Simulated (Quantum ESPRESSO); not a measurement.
# InP (F-43m): zone-centre phonons

Which modes does InP (F-43m) have at the zone centre?

Main program and level: Quantum ESPRESSO 7.5; DFT LDA, scalar-relativistic, plane waves, PseudoDojo norm-conserving pseudopotentials.

**What experiment says.**

For InP, zinc blende (B3) (undoped (001) wafer, vertical gradient freeze, not indented), “Effect of the Indentation Load on the Raman Spectra of the InP Crystal” (2022, pmc:9331096) gives, by confocal micro-Raman, 532 nm: Raman mode (TO) 306.9 ± 0.3 cm⁻¹ [TO mode is forbidden in backscattering from a (001) surface, so the line is weak].

This is a report of a sequence of runs, with most program output left out.

The database entry behind the starting cell differs from later determinations by our own check (0.1 to 0.3 % short, probably kX units), so it need not match the best structure at ambient conditions.

## (1) The starting structure

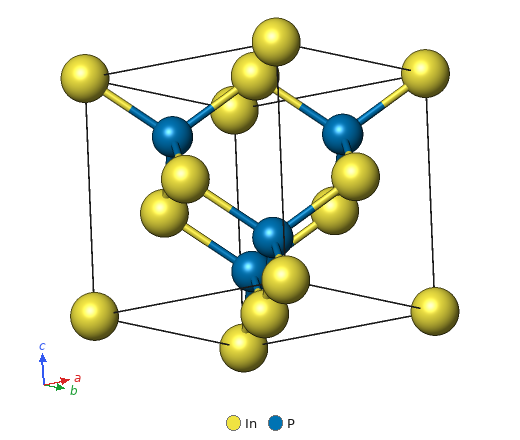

Start, viewed from a free direction; indium yellow, phosphorus blue. This picture shows the conventional cell, with its axes. Bonds to atoms that aren't drawn are left out. Some periodic images of atoms are drawn too.

As a file:

```cif
data_structure
_symmetry_space_group_name_H-M 'F-43m'
_symmetry_Int_Tables_number 216
_cell_length_a 5.8610
_cell_length_b 5.8610
_cell_length_c 5.8610
_cell_angle_alpha 90.000
_cell_angle_beta 90.000
_cell_angle_gamma 90.000
_cell_volume 201.33
loop_
_atom_site_label
_atom_site_type_symbol
_atom_site_symmetry_multiplicity
_atom_site_Wyckoff_symbol
_atom_site_fract_x
_atom_site_fract_y
_atom_site_fract_z
_atom_site_occupancy
In1 In 4 a 0.00000 0.00000 0.00000 1
P1 P 4 d 0.25000 0.25000 0.75000 1
```

## (2) A probe with smearing

A cheap run with smearing and empty bands tells whether the crystal has a gap, which decides between fixed occupations and smearing later on.

Input file probe.in:

```
&control
   calculation = 'scf'
   prefix = 'x'
   outdir = './tmp'
   pseudo_dir = './pseudo'
   tprnfor = .true.
   tstress = .true.
   verbosity = 'high'
/
&system
   ibrav = 0
   nat = 2
   ntyp = 2
   ecutwfc = 77.0
   occupations = 'smearing'
   smearing = 'gaussian'
   degauss = 0.01
/
&electrons
   conv_thr = 1.0d-07
   mixing_beta = 0.7
   electron_maxstep = 100
/
ATOMIC_SPECIES
 In    114.8180  In.upf
 P      30.9738  P.upf
CELL_PARAMETERS angstrom
    -2.930500000    0.000000000    2.930500000
     0.000000000    2.930500000    2.930500000
    -2.930500000    2.930500000    0.000000000
ATOMIC_POSITIONS crystal
 In     0.000000000   0.000000000   0.000000000
 P      0.250000000   0.250000000   0.250000000
K_POINTS automatic
 6 6 6 0 0 0
```

Run with:

```sh
$ OMP_NUM_THREADS=1 mpirun -n 4 pw.x -nk 4 -in probe.in > probe.out
```

Elapsed: 3.8 s, on 4 MPI ranks of Arm Neoverse V1, shared host; 15 s of CPU time.

Read from the output:

* volume per atom: 25.17 Å³
* pressure: -1.392 GPa
* gap on the k-mesh: 0.4829 eV

A gap of 0.48 eV opens on this mesh, so the crystal is taken as an insulator; the start stands at -1.4 GPa.

## (3) Relaxing the cell and atoms

The relaxation runs at a cutoff a fifth above that of the response, since stress converges more slowly with the basis than frequencies do. Forces and stress are brought to rest with tight thresholds.

Input file relax.in:

```
&control
   calculation = 'vc-relax'
   prefix = 'x'
   outdir = './tmp'
   pseudo_dir = './pseudo'
   tprnfor = .true.
   tstress = .true.
   forc_conv_thr = 2.0d-05
   etot_conv_thr = 1.0d-07
   nstep = 40
/
&system
   ibrav = 0
   nat = 2
   ntyp = 2
   ecutwfc = 92
   occupations = 'fixed'
   nbnd = 11
/
&electrons
   conv_thr = 1.0d-11
   mixing_beta = 0.7
   electron_maxstep = 100
/
&ions
/
&cell
   press_conv_thr = 0.2
/
ATOMIC_SPECIES
 In    114.8180  In.upf
 P      30.9738  P.upf
CELL_PARAMETERS angstrom
    -2.930500000    0.000000000    2.930500000
     0.000000000    2.930500000    2.930500000
    -2.930500000    2.930500000    0.000000000
ATOMIC_POSITIONS crystal
 In     0.000000000   0.000000000   0.000000000
 P      0.250000000   0.250000000   0.250000000
K_POINTS automatic
 10 10 10 0 0 0
```

Run with:

```sh
$ OMP_NUM_THREADS=1 mpirun -n 4 pw.x -nk 4 -in relax.in > relax.out
```

Wall time 63 s (4 MPI ranks); 4.2 min of CPU time.

Relaxation path:

| step | energy less that of the first step (eV) | largest force (eV/Å) | pressure (GPa) | volume (Å³) |
| --- | --- | --- | --- | --- |
| 1 | 0.0000 | 0.0000 | -1.34 | 50.33 |
| 2 | -0.0024 | 0.0000 | -0.89 | 49.99 |
| 3 | -0.0041 | 0.0000 | -0.18 | 49.48 |
| 4 | -0.0042 | 0.0000 | 0.00 | 49.35 |
| 5 | -0.0042 | 0.0000 | 0.00 | 49.35 |
| 6 | -0.0042 | 0.0000 | 0.00 | 49.35 |

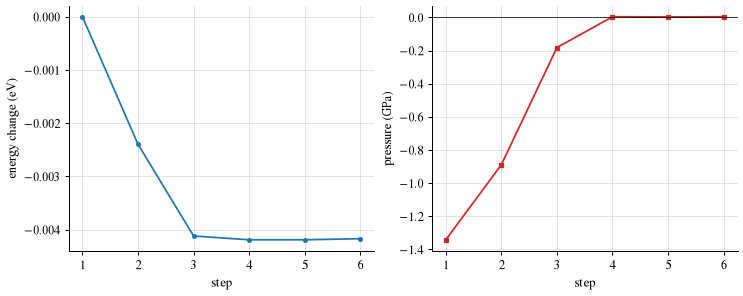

Energy and pressure along the relaxation.

| conventional cell, symmetrised | before | after | change |
| --- | --- | --- | --- |
| a (Å) | 5.861 | 5.823 | -0.7 % |
| b (Å) | 5.861 | 5.823 | -0.7 % |
| c (Å) | 5.861 | 5.823 | -0.7 % |
| volume (Å³/atom) | 25.17 | 24.67 | -2.0 % |

Final coordinates:

```xyz
2
Lattice="-2.9113 0.0000 2.9113 0.0000 2.9113 2.9113 -2.9113 2.9113 0.0000" Properties=species:S:1:pos:R:3 pbc="T T T"
In    0.0000    0.0000    0.0000
P    -1.4556    1.4556    1.4556
```

The last row of the table of steps is pw.x's closing run on a basis chosen anew for the final cell, so its energy can jump.

This step gave:

```
volume per atom   : 24.67 Å³
pressure          : 0.004 GPa
gap on the k-mesh : 0.5949 eV
```

The volume changes by -2.0 % from the cell with which this run began.

## (4) Self-consistent run for the response

Perturbation theory inherits every error of the wavefunctions, so the threshold is set near the limit of the arithmetic. With a gap, occupations are fixed, which also allows the response to an electric field.

Input file scf.in:

```
&control
   calculation = 'scf'
   prefix = 'x'
   outdir = './tmp'
   pseudo_dir = './pseudo'
   tprnfor = .true.
   tstress = .true.
/
&system
   ibrav = 0
   nat = 2
   ntyp = 2
   ecutwfc = 77.0
   occupations = 'fixed'
   nbnd = 11
/
&electrons
   conv_thr = 1.0d-12
   mixing_beta = 0.7
   electron_maxstep = 100
/
ATOMIC_SPECIES
 In    114.8180  In.upf
 P      30.9738  P.upf
CELL_PARAMETERS angstrom
    -2.911268272    0.000000000    2.911268272
     0.000000000    2.911268272    2.911268272
    -2.911268272    2.911268272    0.000000000
ATOMIC_POSITIONS crystal
 In     0.000000000   0.000000000   0.000000000
 P      0.250000000   0.250000000   0.250000000
K_POINTS automatic
 12 12 12 0 0 0
```

Run with:

```sh
$ OMP_NUM_THREADS=1 mpirun -n 4 pw.x -nk 4 -in scf.in > scf.out
```

Run time: 18 s. Hardware: 4 MPI ranks; 73 s of CPU time.

This step gave:

```
gap on the k-mesh : 0.5952 eV
```

The cell stands at 0.004 GPa, close enough for phonons.

## (5) Zone-centre response

At q = 0 one unit cell holds all displacements; symmetry groups them into irreducible representations that are solved one by one. The response to a field gives ε∞ and the Born charges, which polar modes need.

Input file ph.in:

```
phonons
&inputph
   prefix = 'x'
   outdir = './tmp'
   fildyn = 'g.dyn'
   tr2_ph = 1.0d-18
   epsil = .true.
/
0.000000000000 0.000000000000 0.000000000000
```

Run with:

```sh
$ OMP_NUM_THREADS=1 mpirun -n 4 ph.x -nk 4 -in ph.in > ph.out
```

Elapsed: 7.5 min, on 4 MPI ranks; 30 min of CPU time.

Numbers from this step:

* miss of the charge sum rule: 0.02249 e
* largest acoustic frequency at the zone centre before the sum rule: 2.05 cm⁻¹
* highest optical zone-centre mode (no LO-TO term): 304.2 cm⁻¹
* lowest optical zone-centre mode: 304.2 cm⁻¹
* mean high-frequency dielectric constant: 13.17
* largest Born charge in size (third of the trace): 2.492 e

Born charge (rows field, columns displacement), before the sum rule (e), principal values of the symmetric part by kind of site:

| atom | atoms with these values | low | middle | high | mean |
| --- | --- | --- | --- | --- | --- |
| In1 | 1 | 2.47 | 2.47 | 2.47 | 2.47 |
| P2 | 1 | -2.49 | -2.49 | -2.49 | -2.49 |

In full for P2:

```
-2.49  0.00  0.00
 0.00 -2.49  0.00
 0.00  0.00 -2.49
```

High-frequency dielectric tensor:

```
13.17  0.00  0.00
 0.00 13.17  0.00
 0.00  0.00 13.17
```

The acoustic modes at Γ come out as far as 2.0 cm⁻¹ from zero, where they should vanish, a small numerical error; the Born charges miss their sum rule by 0.022 e, which is fair.

## (6) Zone-centre analysis

A rigid shift of the crystal must cost nothing, but grids and finite bases break this; the acoustic sum rule is imposed before the matrix is diagonalised again. With Born charges the intensities follow, and the static dielectric tensor.

Input file dynmat.in:

```
&input
   fildyn = 'g.dyn'
   asr = 'simple'
   fileig = 'dynmat.eig'
   lperm = .true.
/
```

Run with:

```sh
$ dynmat.x -in dynmat.in > dynmat.out
```

Run time: 0.46 s. Hardware: 1 thread.

This step gave:

```yaml
mean_static_dielectric_constant: 15.89
```

Unit eigenvectors of the mass-weighted matrix after the sum rule; no LO-TO term. Modes at Γ, with each element's share of the kinetic energy:

| mode | frequency (cm⁻¹) | symmetry | In % | P % |
| --- | --- | --- | --- | --- |
| 1 | 0.0 | acoustic | 79 | 21 |
| 2 | 0.0 | acoustic | 79 | 21 |
| 3 | 0.0 | acoustic | 79 | 21 |
| 4 | 304.2 | T2 | 21 | 79 |
| 5 | 304.2 | T2 | 21 | 79 |
| 6 | 304.2 | T2 | 21 | 79 |

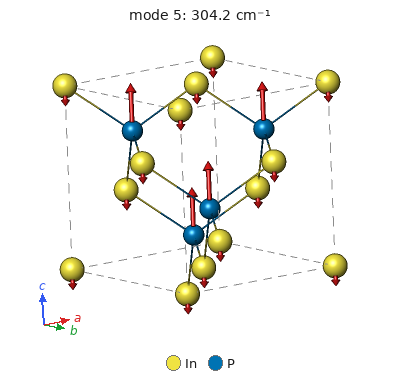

Displacement patterns of mode 5 at Γ; arrows are exaggerated. Bonds to atoms that aren't drawn are left out. Some periodic images of atoms are drawn too.

Degenerate modes summed, no LO-TO term. Infrared lines, with heights relative to the strongest:

| position (cm⁻¹) | lines merged | label | IR intensity, relative |
| --- | --- | --- | --- |
| 304 | 3 | T2 | 100 |

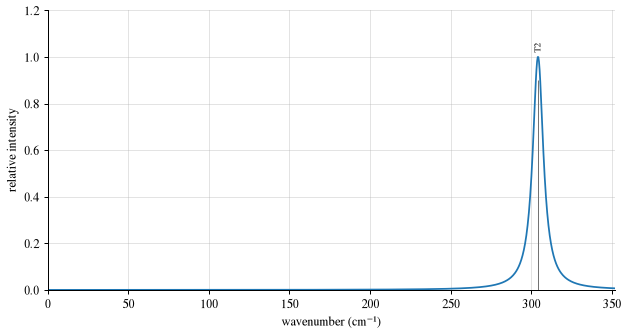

The infrared spectrum, broadened with Lorentzians of width 8 cm⁻¹; bars mark the lines.

Static dielectric tensor (ions relaxed, fixed cell):

```
15.89  0.00  0.00
 0.00 15.89  0.00
 0.00  0.00 15.89
```

The rule moves no optical mode by more than 0.1 cm⁻¹.

## (7) The LO-TO splitting (1 0 0)

A longitudinal polar mode sets up a macroscopic field that stiffens it; the term hangs on the direction from which q goes to zero.

Input file dynmat.in:

```
&input
   fildyn = 'g.dyn'
   asr = 'simple'
   fileig = 'dynmat.eig'
   q(1) = 1.0
   q(2) = 0.0
   q(3) = 0.0
/
```

Run with:

```sh
$ dynmat.x -in dynmat.in > dynmat.out
```

The job ended after 0.45 s (1 thread).

Numbers from this step:

```
highest mode moved by the LO-TO term : 334.1 cm⁻¹
```

Zone-centre frequencies as printed; negative means imaginary. Modes:

| mode | frequency (cm⁻¹) |
| --- | --- |
| 1 | 0 |
| 2 | 0 |
| 3 | 0 |
| 4 | 304.2 |
| 5 | 304.2 |
| 6 | 334.1 |

The field moves one mode, from 304 to 334 cm⁻¹; the others stay.

## (8) Outcome

| Quantity | Value |
| --- | --- |
| space group after relaxation | F-43m |
| volume per atom | 24.7 Å³ |
| gap on the k-mesh | 0.595 eV |
| highest optical zone-centre mode (no LO-TO term) | 304.2 cm⁻¹ |
| highest mode moved by the LO-TO term (probably not converged in the k mesh) | 334.1 cm⁻¹ |
| mean high-frequency dielectric constant (probably not converged in the k mesh) | 13.2 |
| largest Born charge in size (third of the trace) (probably not converged in the k mesh) | 2.49 e |
| mean static dielectric constant (probably not converged in the k mesh) | 15.9 |
| imaginary optical modes at the zone centre (no q mesh in this session) | none |

At the LDA level the optical modes of InP (F-43m) at the zone centre (no LO-TO term) lie at 304 cm⁻¹. Along the directions run, the highest mode that the macroscopic field moves lies at 334 cm⁻¹. Lattice motion raises the mean dielectric constant from 13.17 to 15.89. ε∞, the Born charges and what follows from them are probably not converged in the k mesh. The Lyddane-Sachs-Teller relation holds: (ωLO/ωTO)² is 1.21 and ε₀/ε∞ is 1.21. These are harmonic frequencies at zero temperature: anharmonic shifts and linewidths and thermal expansion are left out.

Comparison with the measured values:

| quantity | measured | LDA PseudoDojo norm-conserving, Quantum ESPRESSO |
| --- | --- | --- |
| Raman mode, TO (cm⁻¹) | 306.9 | 304 (-0.9 %) |

Measured values from pmc:9331096 (2022).

How well it matches: The Raman mode is off by -0.9 %: good agreement. The grades are ours: good and fair within 3 and 7 % for the Raman mode. For Raman mode the calculation has a static lattice, without zero-point motion or thermal expansion. Limits of convergence are named above.

[Host names and launcher messages were left out of these logs when they were recorded.]

[Logs are printed without paths, hosts, clocks, repeated set-up lines and the standing remarks that a program may print on its own settings, such as how far it seeks lower states.]

[Hosts, paths, dates, database ids (printed as entryN), source tags and the programs' standing remarks are cut or masked in the printed files.]
